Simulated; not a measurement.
# C₄H₁₁BO: a spread of methods and bases

How do the results and run time of C₄H₁₁BO respond when the settings are drawn wide?

Computed with an electronic-structure code, Gaussian basis. Level: the settings change from run to run.

1 further run of the same task is left out (it didn't finish). Runs told in other sessions of the task aren't counted.

## (1) The relaxed structure

An earlier PBE0-D4 in a triple-zeta def2 set relaxation fixed the geometry.

17 atoms, charge 0, spin multiplicity 1.

Atoms are counted from 1 here; the program's logs count them from 0.

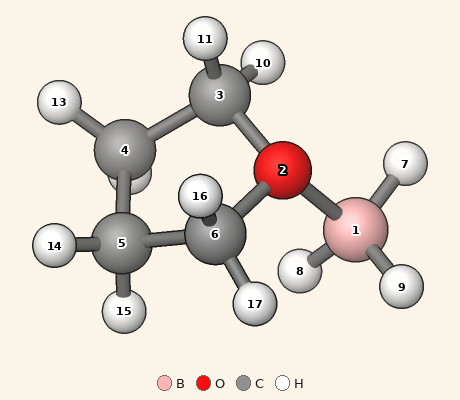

The structure; boron pink, oxygen red, carbon grey, hydrogen white; atoms are numbered from 1 in the order of the file.

## (2) r2SCANh/cc-pVTZ-DK

Set apart from the defaults: coordinates scaled by 0.92, density fitting with def2-universal-jkfit, finite nuclei, D3(BJ) dispersion.

The input, in.yaml:

```yaml
crystal:
  periodic: [false, false, false]
  atoms:
    - {symbol: B, position_ang: [-0.399967, -1.420581, 1.077102]}
    - {symbol: O, position_ang: [0.172227, -0.042918, 0.913606]}
    - {symbol: C, position_ang: [1.202714, 0.029116, 0.080769]}
    - {symbol: C, position_ang: [0.644297, 0.241929, -1.186126]}
    - {symbol: C, position_ang: [-0.627800, 0.807674, -0.917717]}
    - {symbol: C, position_ang: [-0.694180, 0.864202, 0.480719]}
    - {symbol: H, position_ang: [0.461128, -2.012410, 1.454410]}
    - {symbol: H, position_ang: [-0.748514, -1.721251, 0.058664]}
    - {symbol: H, position_ang: [-1.220554, -1.271582, 1.810955]}
    - {symbol: H, position_ang: [1.715052, -0.823452, 0.180747]}
    - {symbol: H, position_ang: [1.766552, 0.805527, 0.382339]}
    - {symbol: H, position_ang: [0.545191, -0.626002, -1.676504]}
    - {symbol: H, position_ang: [1.226020, 0.846435, -1.736179]}
    - {symbol: H, position_ang: [-0.733946, 1.721785, -1.317141]}
    - {symbol: H, position_ang: [-1.355319, 0.222730, -1.281244]}
    - {symbol: H, position_ang: [-0.388422, 1.752635, 0.839566]}
    - {symbol: H, position_ang: [-1.582140, 0.625520, 0.873016]}
basis:
  gaussian: {orbitals: cc-pVTZ-DK, fitting: {mean_field: def2-universal-jkfit}, nuclear_model: gaussian}
hamiltonian: {xc: {name: r2SCANh}, dispersion: d3bj}
```

Run with:

```sh
dft run in.yaml --threads 4 --pin off --events-out ev --progress --plain --max-ram 11315MiB
```

Output:

```text
Warning: the engine holds no damping parameters fitted to this dispersion correction and functional, so the run takes those fitted to r2scanh beside the three-body term, which d3bj leaves out (hamiltonian.dispersion, under Limitations)
Functional definition: r2SCANh
  name "r2SCANh"
  cite "Bursch, Neugebauer, Ehlert & Grimme, J. Chem. Phys. 156, 134105 (2022) doi:10.1063/5.0086040"
  cite "Furness, Kaplan, Ning, Perdew & Sun, J. Phys. Chem. Lett. 11, 8208 (2020) doi:10.1021/acs.jpclett.0c02405"
  cite "Furness, Kaplan, Ning, Perdew & Sun, J. Phys. Chem. Lett. 11, 9248 (2020) doi:10.1021/acs.jpclett.0c03077"
  parent r2scan
  parameter a = 0.1
  parameter k0 = 0.174
  parameter k1 = 0.065
  parameter a1 = 4.9479
  exchange = (1 - a)*r2scan_x(k0 = k0, k1 = k1, a1 = a1) + a*exact_x
  correlation = r2scan_c
650 factors; integrals over basis functions are off by at most 8.6e-1 eV
mean field evaluation 1: about -7036.0031 eV, gradient 7.3e1 eV
mean field evaluation 2: about -7032.1119 eV, gradient 8.4e1 eV
mean field evaluation 4: about -7048.0766 eV, gradient 3.5e0 eV
mean field evaluation 8: about -7048.0916 eV, gradient 3.7e-1 eV
mean field evaluation 16: about -7048.0919 eV, gradient 5.1e-5 eV
mean field -7048.09185451 eV, -259.0125982849 hartree, gradient 5.1e-5 eV, S^2 0.000000; 0 other end points of the search recorded, 0 dependent functions left out
reference -7048.09186638 eV, -259.0125987211 hartree; 24, 24 occupied and 310, 310 virtual orbitals, 650 factors
Total energy: -7048.20939093 eV, -259.0169176689 hartree
Relativity: scalar
```

It took 7.5 s on 4 threads of Arm Neoverse V1, shared host; peak memory 0.67 GiB.

## (3) wB97X-V/STO-3G

This run has coordinates scaled by 0.96.

The input, in.yaml:

```yaml
crystal:
  periodic: [false, false, false]
  atoms:
    - {symbol: B, position_ang: [-0.417357, -1.482346, 1.123932]}
    - {symbol: O, position_ang: [0.179715, -0.044784, 0.953328]}
    - {symbol: C, position_ang: [1.255005, 0.030382, 0.084281]}
    - {symbol: C, position_ang: [0.672310, 0.252448, -1.237697]}
    - {symbol: C, position_ang: [-0.655096, 0.842790, -0.957618]}
    - {symbol: C, position_ang: [-0.724361, 0.901776, 0.501620]}
    - {symbol: H, position_ang: [0.481177, -2.099906, 1.517645]}
    - {symbol: H, position_ang: [-0.781058, -1.796088, 0.061215]}
    - {symbol: H, position_ang: [-1.273621, -1.326869, 1.889693]}
    - {symbol: H, position_ang: [1.789619, -0.859254, 0.188605]}
    - {symbol: H, position_ang: [1.843359, 0.840549, 0.398962]}
    - {symbol: H, position_ang: [0.568895, -0.653220, -1.749396]}
    - {symbol: H, position_ang: [1.279325, 0.883237, -1.811665]}
    - {symbol: H, position_ang: [-0.765857, 1.796645, -1.374408]}
    - {symbol: H, position_ang: [-1.414246, 0.232413, -1.336950]}
    - {symbol: H, position_ang: [-0.405310, 1.828837, 0.876069]}
    - {symbol: H, position_ang: [-1.650929, 0.652717, 0.910973]}
basis:
  gaussian: {orbitals: STO-3G}
hamiltonian: {xc: {name: wB97X-V}}
```

The command is unchanged.

Output (excerpt; [...] marks lines left out):

```text
Functional definition: wB97X-V
  name "wB97X-V"
  cite "Mardirossian & Head-Gordon, Phys. Chem. Chem. Phys. 16, 9904 (2014) doi:10.1039/C3CP54374A"
  cite "Becke, J. Chem. Phys. 107, 8554 (1997) doi:10.1063/1.475007"
  cite "Vydrov & Van Voorhis, J. Chem. Phys. 133, 244103 (2010) doi:10.1063/1.3521275"
[...]
      + integral(e_c_pw_opposite_spin*poly(b97_u_opposite, cos0, cos1)) + vv10(b, c)
588 factors; integrals over basis functions are off by at most 3.9e-5 eV
231 factors; integrals over basis functions are off by at most 2.1e-6 eV
[...]
mean field -6961.35177930 eV, -255.8249593156 hartree, gradient 7.0e-5 eV, S^2 0.000000; 0 other end points of the search recorded, 0 dependent functions left out
reference -6961.35177801 eV, -255.8249592680 hartree; 24, 24 occupied and 17, 17 virtual orbitals, 588 factors
Total energy: -6961.35177801 eV, -255.8249592680 hartree
```

Wall time 3.3 s (4 threads of Arm Neoverse V1, shared host).

## (4) B97/def2-TZVPD

This run has density fitting with def2-universal-jkfit, relativity set to none.

The input, in.yaml:

```yaml
crystal:
  periodic: [false, false, false]
  atoms:
    - {symbol: B, position_ang: [-0.434747, -1.544110, 1.170763]}
    - {symbol: O, position_ang: [0.187203, -0.046650, 0.993050]}
    - {symbol: C, position_ang: [1.307297, 0.031648, 0.087792]}
    - {symbol: C, position_ang: [0.700322, 0.262967, -1.289268]}
    - {symbol: C, position_ang: [-0.682392, 0.877906, -0.997518]}
    - {symbol: C, position_ang: [-0.754543, 0.939350, 0.522521]}
    - {symbol: H, position_ang: [0.501226, -2.187402, 1.580880]}
    - {symbol: H, position_ang: [-0.813602, -1.870924, 0.063766]}
    - {symbol: H, position_ang: [-1.326689, -1.382155, 1.968430]}
    - {symbol: H, position_ang: [1.864187, -0.895057, 0.196464]}
    - {symbol: H, position_ang: [1.920165, 0.875572, 0.415585]}
    - {symbol: H, position_ang: [0.592598, -0.680437, -1.822287]}
    - {symbol: H, position_ang: [1.332631, 0.920038, -1.887151]}
    - {symbol: H, position_ang: [-0.797768, 1.871505, -1.431675]}
    - {symbol: H, position_ang: [-1.473173, 0.242097, -1.392656]}
    - {symbol: H, position_ang: [-0.422197, 1.905038, 0.912572]}
    - {symbol: H, position_ang: [-1.719718, 0.679913, 0.948930]}
basis:
  gaussian: {orbitals: def2-TZVPD, fitting: {mean_field: def2-universal-jkfit}}
hamiltonian: {xc: {name: B97}, pseudopotentials: {relativity: none}}
output: {forces: true}
```

Same command.

Output (excerpt; [...] marks lines left out):

```text
Functional definition: B97
  name "B97"
  cite "Becke, J. Chem. Phys. 107, 8554 (1997) doi:10.1063/1.475007"
[...]
      + integral(e_c_pw_opposite_spin*poly(b97_u_opposite, cos0, cos1, cos2))
650 factors; integrals over basis functions are off by at most 8.7e-1 eV
[...]
mean field -7050.34994539 eV, -259.0955815941 hartree, gradient 7.6e-5 eV, S^2 0.000000; 0 other end points of the search recorded, 0 dependent functions left out
[...]
reference -7050.34998110 eV, -259.0955829066 hartree; 24, 24 occupied and 300, 300 virtual orbitals, 650 factors
Total energy: -7050.34998110 eV, -259.0955829066 hartree
Atom 0 at    -0.434747    -1.544110     1.170763 Å, force    -0.082940    -0.222193     0.072671 eV/Å
Atom 1 at     0.187203    -0.046650     0.993050 Å, force     0.020686    -0.087031     0.281242 eV/Å
[...]
Atom 7 at    -0.813602    -1.870924     0.063766 Å, force    -0.003748    -0.024638     0.034076 eV/Å
Atom 8 at    -1.326689    -1.382155     1.968430 Å, force     0.003742    -0.019275     0.000019 eV/Å
Atom 9 at     1.864187    -0.895057     0.196464 Å, force     0.040131    -0.014074    -0.000046 eV/Å
Atom 10 at     1.920165     0.875572     0.415585 Å, force     0.042572     0.029453     0.014879 eV/Å
Atom 11 at     0.592598    -0.680437    -1.822287 Å, force     0.008566    -0.030577    -0.037942 eV/Å
Atom 12 at     1.332631     0.920038    -1.887151 Å, force     0.030863     0.025416    -0.036341 eV/Å
Atom 13 at    -0.797768     1.871505    -1.431675 Å, force    -0.013266     0.045062    -0.027172 eV/Å
Atom 14 at    -1.473173     0.242097    -1.392656 Å, force    -0.039847    -0.009554    -0.027303 eV/Å
Atom 15 at    -0.422197     1.905038     0.912572 Å, force    -0.000022     0.048341     0.023875 eV/Å
Atom 16 at    -1.719718     0.679913     0.948930 Å, force    -0.034883     0.019087     0.015740 eV/Å
Dipole moment:     0.272913     0.868838    -0.521186 e Å
```

Run time: 12 s. Hardware: 4 threads of Arm Neoverse V1, shared host; peak memory 0.69 GiB.

Largest force 0.382 eV/Å, dipole 5.04 D.

## (5) revPBE0/STO-3G

Changes to in.yaml since step 4:

```diff
@@ -21,4 +21,4 @@
 basis:
-  gaussian: {orbitals: def2-TZVPD, fitting: {mean_field: def2-universal-jkfit}}
-hamiltonian: {xc: {name: B97}, pseudopotentials: {relativity: none}}
+  gaussian: {orbitals: STO-3G}
+hamiltonian: {xc: {name: revPBE0}}
 output: {forces: true}
```

Same command.

Output (excerpt; [...] marks lines left out):

```text
Functional definition: revPBE0
  name "revPBE0"
  cite "Zhang & Yang, Phys. Rev. Lett. 80, 890 (1998) doi:10.1103/PhysRevLett.80.890"
  cite "Adamo & Barone, J. Chem. Phys. 110, 6158 (1999) doi:10.1063/1.478522"
  cite "Perdew, Burke & Ernzerhof, Phys. Rev. Lett. 77, 3865 (1996) doi:10.1103/PhysRevLett.77.3865"
[...]
586 factors; integrals over basis functions are off by at most 4.3e-5 eV
[...]
mean field -6961.75467680 eV, -255.8397655257 hartree, gradient 4.5e-6 eV, S^2 0.000000; 0 other end points of the search recorded, 0 dependent functions left out
[...]
reference -6961.75470160 eV, -255.8397664370 hartree; 24, 24 occupied and 17, 17 virtual orbitals, 586 factors
Total energy: -6961.75470160 eV, -255.8397664370 hartree
Atom 0 at    -0.434747    -1.544110     1.170763 Å, force    -0.253529    -0.575676     0.001969 eV/Å
[...]
Atom 7 at    -0.813602    -1.870924     0.063766 Å, force     0.334924     0.292017     0.970667 eV/Å
Atom 8 at    -1.326689    -1.382155     1.968430 Å, force     0.711323    -0.087334    -0.615491 eV/Å
Atom 9 at     1.864187    -0.895057     0.196464 Å, force     0.440960    -0.594586    -0.008344 eV/Å
Atom 10 at     1.920165     0.875572     0.415585 Å, force     0.465203     0.520883     0.099149 eV/Å
Atom 11 at     0.592598    -0.680437    -1.822287 Å, force    -0.029451    -0.376508    -0.202525 eV/Å
Atom 12 at     1.332631     0.920038    -1.887151 Å, force     0.202058     0.267545    -0.214202 eV/Å
Atom 13 at    -0.797768     1.871505    -1.431675 Å, force    -0.003921     0.360294    -0.168683 eV/Å
Atom 14 at    -1.473173     0.242097    -1.392656 Å, force    -0.320150    -0.246749    -0.142053 eV/Å
Atom 15 at    -0.422197     1.905038     0.912572 Å, force     0.117374     0.674951     0.174787 eV/Å
Atom 16 at    -1.719718     0.679913     0.948930 Å, force    -0.697804    -0.094355     0.229957 eV/Å
Dipole moment:     0.302758     0.945440    -0.539411 e Å
```

Wall time 1 s (4 threads of Arm Neoverse V1, shared host).

Largest force 2.570 eV/Å, dipole 5.43 D.

## (6) CAM-B3LYP/def2-TZVPD

Set apart from the defaults: charge +1, multiplicity 2, atoms shaken by 0.15 Å, D3(BJ) dispersion.

The input, in.yaml:

```yaml
crystal:
  periodic: [false, false, false]
  atoms:
    - {symbol: B, position_ang: [-0.557172, -1.410182, 1.140548]}
    - {symbol: O, position_ang: [0.203557, -0.061428, 0.836629]}
    - {symbol: C, position_ang: [1.147796, 0.262669, 0.364473]}
    - {symbol: C, position_ang: [0.483594, 0.557243, -1.075191]}
    - {symbol: C, position_ang: [-0.739218, 0.838110, -1.039059]}
    - {symbol: C, position_ang: [-0.650820, 0.943570, 0.839369]}
    - {symbol: H, position_ang: [0.602179, -2.187593, 1.393594]}
    - {symbol: H, position_ang: [-0.990082, -1.942927, 0.248370]}
    - {symbol: H, position_ang: [-1.477689, -1.222116, 1.876739]}
    - {symbol: H, position_ang: [1.875276, -1.078993, 0.182009]}
    - {symbol: H, position_ang: [1.787192, 0.986071, 0.286095]}
    - {symbol: H, position_ang: [0.553232, -0.595878, -1.670156]}
    - {symbol: H, position_ang: [1.582922, 1.067383, -1.884539]}
    - {symbol: H, position_ang: [-0.589291, 2.014594, -1.469395]}
    - {symbol: H, position_ang: [-1.323022, 0.251343, -1.375804]}
    - {symbol: H, position_ang: [-0.545267, 1.941448, 1.119849]}
    - {symbol: H, position_ang: [-1.543208, 0.915553, 0.662075]}
basis:
  gaussian: {orbitals: def2-TZVPD}
total_charge: 1
magnetization: {spin_polarized: true, initial_magnetization: 1}
hamiltonian: {xc: {name: CAM-B3LYP}, dispersion: d3bj}
output: {forces: true}
```

The command is unchanged.

Output (excerpt; [...] marks lines left out):

```text
Functional definition: CAM-B3LYP
  name "CAM-B3LYP"
  cite "Yanai, Tew & Handy, Chem. Phys. Lett. 393, 51 (2004) doi:10.1016/j.cplett.2004.06.011"
  cite "Iikura, Tsuneda, Yanai & Hirao, J. Chem. Phys. 115, 3540 (2001) doi:10.1063/1.1383587"
  cite "Becke, Phys. Rev. A 38, 3098 (1988) doi:10.1103/PhysRevA.38.3098"
  cite "Lee, Yang & Parr, Phys. Rev. B 37, 785 (1988) doi:10.1103/PhysRevB.37.785"
  cite "Vosko, Wilk & Nusair, Can. J. Phys. 58, 1200 (1980) doi:10.1139/p80-159"
[...]
  # Exact exchange under (alpha + beta erf(omega r))/r, Becke's under what is left of 1/r.
[...]
1606 factors; their error is unknown
786 factors; integrals over basis functions are off by at most 4.5e-6 eV
[...]
mean field -7023.43836708 eV, -258.1065993326 hartree, gradient 7.3e-6 eV, S^2 0.764289; 4 other end points of the search recorded, 0 dependent functions left out
[...]
Atom 7 at    -0.990082    -1.942927     0.248370 Å, force    -0.770719    -0.278475    -2.492601 eV/Å
Atom 8 at    -1.477689    -1.222116     1.876739 Å, force     0.221245     0.565421     0.285578 eV/Å
Atom 9 at     1.875276    -1.078993     0.182009 Å, force    -1.448251     4.156833     0.799954 eV/Å
Atom 10 at     1.787192     0.986071     0.286095 Å, force     3.350371     4.792468     1.883855 eV/Å
Atom 11 at     0.553232    -0.595878    -1.670156 Å, force     0.243750     2.339522     2.184352 eV/Å
Atom 12 at     1.582922     1.067383    -1.884539 Å, force    -3.490991    -0.407617     2.599013 eV/Å
Atom 13 at    -0.589291     2.014594    -1.469395 Å, force    -2.451443    -2.775476     1.079530 eV/Å
Atom 14 at    -1.323022     0.251343    -1.375804 Å, force    -8.600820    -7.023951    -3.637663 eV/Å
Atom 15 at    -0.545267     1.941448     1.119849 Å, force     2.143728     1.306542     1.173597 eV/Å
Atom 16 at    -1.543208     0.915553     0.662075 Å, force   -10.408721    -2.666911    -0.207578 eV/Å
Dipole moment:     0.126632     0.613508    -0.258687 e Å
```

It took 1.8 min on 4 threads of Arm Neoverse V1, shared host; peak memory 2.4 GiB.

Largest force 23.439 eV/Å, ⟨S²⟩ 0.764.

## (7) wB97X/def2-mTZVPP

Set apart from the defaults: the search for lower states set to off.

The input, in.yaml:

```yaml
crystal:
  periodic: [false, false, false]
  atoms:
    - {symbol: B, position_ang: [-0.434747, -1.544110, 1.170763]}
    - {symbol: O, position_ang: [0.187203, -0.046650, 0.993050]}
    - {symbol: C, position_ang: [1.307297, 0.031648, 0.087792]}
    - {symbol: C, position_ang: [0.700322, 0.262967, -1.289268]}
    - {symbol: C, position_ang: [-0.682392, 0.877906, -0.997518]}
    - {symbol: C, position_ang: [-0.754543, 0.939350, 0.522521]}
    - {symbol: H, position_ang: [0.501226, -2.187402, 1.580880]}
    - {symbol: H, position_ang: [-0.813602, -1.870924, 0.063766]}
    - {symbol: H, position_ang: [-1.326689, -1.382155, 1.968430]}
    - {symbol: H, position_ang: [1.864187, -0.895057, 0.196464]}
    - {symbol: H, position_ang: [1.920165, 0.875572, 0.415585]}
    - {symbol: H, position_ang: [0.592598, -0.680437, -1.822287]}
    - {symbol: H, position_ang: [1.332631, 0.920038, -1.887151]}
    - {symbol: H, position_ang: [-0.797768, 1.871505, -1.431675]}
    - {symbol: H, position_ang: [-1.473173, 0.242097, -1.392656]}
    - {symbol: H, position_ang: [-0.422197, 1.905038, 0.912572]}
    - {symbol: H, position_ang: [-1.719718, 0.679913, 0.948930]}
basis:
  gaussian: {orbitals: def2-mTZVPP}
hamiltonian: {xc: {name: wB97X}}
scf: {lower_state_search: off}
```

Same command.

Output (excerpt; [...] marks lines left out):

```text
Functional definition: wB97X
  name "wB97X"
  cite "Chai & Head-Gordon, J. Chem. Phys. 128, 084106 (2008) doi:10.1063/1.2834918"
  cite "Becke, J. Chem. Phys. 107, 8554 (1997) doi:10.1063/1.475007"
[...]
  # The coefficients of nought are those of the uniform gas.
[...]
      + exact_x_lr(omega)
[...]
      + integral(e_c_pw_opposite_spin*poly(b97_u_opposite, 1, cos1, cos2, cos3, cos4))
[...]
1699 factors; their error is unknown
385 factors; integrals over basis functions are off by at most 6.7e-6 eV
[...]
mean field -7050.70116431 eV, -259.1084886514 hartree, gradient 6.2e-6 eV, S^2 0.000000; 0 other end points of the search recorded, 0 dependent functions left out
reference -7050.70112565 eV, -259.1084872309 hartree; 24, 24 occupied and 150, 150 virtual orbitals, 1699 factors
Total energy: -7050.70112565 eV, -259.1084872309 hartree
Checks for a lower state left out: stability, starts, cluster_reference, orbital_swaps, neighbouring_geometries, increment
```

Run time: 3.1 s. Hardware: 4 threads of Arm Neoverse V1, shared host; peak memory 0.4 GiB.

## (8) r2SCANh/def2-TZVPD

Set apart from the defaults: charge -1, multiplicity 2, restricted open-shell orbitals, D4 dispersion.

Changes to in.yaml since step 7:

```diff
@@ -21,4 +21,6 @@
 basis:
-  gaussian: {orbitals: def2-mTZVPP}
-hamiltonian: {xc: {name: wB97X}}
-scf: {lower_state_search: off}
+  gaussian: {orbitals: def2-TZVPD}
+total_charge: -1
+magnetization: {spin_polarized: false, initial_magnetization: 1}
+hamiltonian: {xc: {name: r2SCANh}, dispersion: d4}
+output: {forces: true}
```

The command is unchanged.

Output (excerpt; [...] marks lines left out):

```text
Functional definition: r2SCANh
  name "r2SCANh"
  cite "Bursch, Neugebauer, Ehlert & Grimme, J. Chem. Phys. 156, 134105 (2022) doi:10.1063/5.0086040"
  cite "Furness, Kaplan, Ning, Perdew & Sun, J. Phys. Chem. Lett. 11, 8208 (2020) doi:10.1021/acs.jpclett.0c02405"
  cite "Furness, Kaplan, Ning, Perdew & Sun, J. Phys. Chem. Lett. 11, 9248 (2020) doi:10.1021/acs.jpclett.0c03077"
  parent r2scan
[...]
1606 factors; their error is unknown
[...]
mean field -7047.18856921 eV, -258.9794031625 hartree, gradient 5.7e-6 eV, S^2 0.750000; 12 other end points of the search recorded, 0 dependent functions left out
[...]
reference -7047.18859360 eV, -258.9794040588 hartree; 25, 24 occupied and 299, 300 virtual orbitals, 1606 factors
Total energy: -7047.30550016 eV, -258.9837002955 hartree
Atom 0 at    -0.434747    -1.544110     1.170763 Å, force     0.097938     0.238446    -0.032736 eV/Å
[...]
Atom 7 at    -0.813602    -1.870924     0.063766 Å, force    -0.009975    -0.043465     0.044365 eV/Å
Atom 8 at    -1.326689    -1.382155     1.968430 Å, force    -0.033834    -0.055746     0.021325 eV/Å
Atom 9 at     1.864187    -0.895057     0.196464 Å, force     0.013772    -0.058813    -0.014659 eV/Å
Atom 10 at     1.920165     0.875572     0.415585 Å, force    -0.031309     0.094285    -0.016597 eV/Å
Atom 11 at     0.592598    -0.680437    -1.822287 Å, force    -0.002311    -0.027087    -0.000267 eV/Å
Atom 12 at     1.332631     0.920038    -1.887151 Å, force     0.106859     0.156128    -0.031563 eV/Å
Atom 13 at    -0.797768     1.871505    -1.431675 Å, force     0.036595     0.188475    -0.014095 eV/Å
Atom 14 at    -1.473173     0.242097    -1.392656 Å, force    -0.018802    -0.022294     0.003859 eV/Å
Atom 15 at    -0.422197     1.905038     0.912572 Å, force     0.082142     0.047152    -0.039713 eV/Å
Atom 16 at    -1.719718     0.679913     0.948930 Å, force    -0.054967    -0.028454    -0.000745 eV/Å
Dipole moment:    -0.144812    -0.052947    -0.567131 e Å
```

Run time: 2.3 min. Hardware: 4 threads of Arm Neoverse V1, shared host; peak memory 2.3 GiB.

Largest force 0.505 eV/Å.

(Continued in part 2 of 2.)
